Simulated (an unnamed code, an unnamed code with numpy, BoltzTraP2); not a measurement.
# AgBr: |S| of electrons against n = N_ionised, fitted and tested on a withheld row

System: AgBr, 1 Ag and 1 Br in the cell, space group F-43m. Cell as run: a = 4.263, b = 4.263, c = 4.263 Å, angles 60.0, 60.0, 60.0°, 2 atoms. From the study “What limits the mobility in AgBr”.

Method: DFT LDA, scalar-relativistic, plane waves, PAW (unnamed code). Settings shared by all rows: cutoff 420 eV. The relaxation-time mobilities include in-scattering, computed again from the inputs after a first pass without it. The continuum model cannot tell whether a carrier traps itself on a few atoms, as holes do in many halides and oxides. Two models stand side by side: the polaron model dresses the carrier and counts polar modes alone, while the relaxation-time model keeps the bare mass and adds acoustic and impurity scattering, so their mobilities need not agree. Hellwarth's formula also reads low where kT is well under the phonon energy, by about 3kT/2ħω. These are closed-form models on parabolic, isotropic bands, good for trends.

Parabolic valleys; elastic rates added, polar scattering with in-scattering (Rode's ladder).

Computed values, one withheld:

| n = N_ionised (cm⁻³) | \|S\| of electrons (μV/K) |
| --- | --- |
| 1.000e15 | 843 |
| 1.000e16 | 649 |
| 1.000e17 | ? |
| 1.000e18 | 279 |
| 1.000e19 | 112 |
| 1.000e20 | 29 |

Q: Choose a law, fit it, and give the withheld |S| of electrons (n = N_ionised = 1.000e17 cm⁻³).

**Law.** For a non-degenerate semiconductor the Seebeck coefficient moves by (k/e) ln 10 = 198 μV/K for each decade of carriers, a straight line in log10 n. Only rows with |S| over 200 μV/K (a picked bound, near the onset of degeneracy) and past any maximum of |S| are used. In symbols, S = c0 + c1 log10 n, with |S| of electrons in μV/K.

**Fit.** Least squares on 3 rows: the means are 16.3333 for log10 n and 590.333 for the value; the sums about the means are Sxx = 4.66667 and Sxy = -875.333. So c1 = Sxy/Sxx = -187.57 and c0 = 590.333 − c1 × 16.3333 = 3654.

| n = N_ionised (cm⁻³) | log10 n | computed | fit | computed − fit |
| --- | --- | --- | --- | --- |
| 1.000e15 | 15 | 843 | 840.5 | 2.5 |
| 1.000e16 | 16 | 649 | 652.9 | -3.9 |
| 1.000e18 | 18 | 279 | 277.7 | 1.3 |

The slope is -188 μV/K a decade, 95 % of the non-degenerate 198.

**Prediction.** At n = N_ionised = 1.000e17 cm⁻³, log10 n = 17, so the law predicts 465.3 μV/K. The computed value is 463 μV/K, 2.3 below the prediction (0.5 % of it). The row lies between fitted rows, so this is an interpolation.

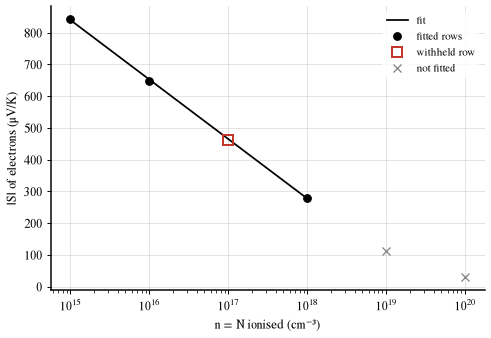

The rows, the fitted law and the withheld row.

Measured cost of this study's runs, whether or not they are used above (LDA, AgBr, 2 atoms), all on 2 threads of Arm Neoverse V2, shared host:

| program | run | k-mesh | cutoff | dense mesh | runs | wall time |
| --- | --- | --- | --- | --- | --- | --- |
| unnamed code | SCF | 6×6×6 | 420 eV | – | 1 | 1.3 s |
| unnamed code | cell relaxation | 8×8×8 | 420 eV | – | 3 | 2.9 to 7.6 s each |
| unnamed code | SCF | 8×8×8 | 420 eV | – | 1 | 32 s |
| unnamed code | SCF, dense-mesh levels and bands, from a saved state | 8×8×8 | 420 eV | 20×20×20 | 1 | 12 s |
| unnamed code | SCF and states at listed k-points, from a saved state | 8×8×8 | 420 eV | – | 1 | 5.6 s |
| BoltzTraP2 | BoltzTraP2 interpolation and integration | – | – | 20×20×20 | 1 | 4.5 s |
| unnamed code | SCF and states at listed k-points | 6×6×6 | 420 eV | – | 4 | 1.2 to 2 s each |
| unnamed code | relaxation of atoms and states at listed k-points | 6×6×6 | 420 eV | – | 2 | 6.7 to 6.9 s each |
| unnamed code | DFPT phonons | 8×8×8 | 420 eV | – | 1 | 35 s |

[Hosts, paths, dates, database ids (printed as entryN), source tags and the programs' standing remarks are cut or masked in the printed files.]
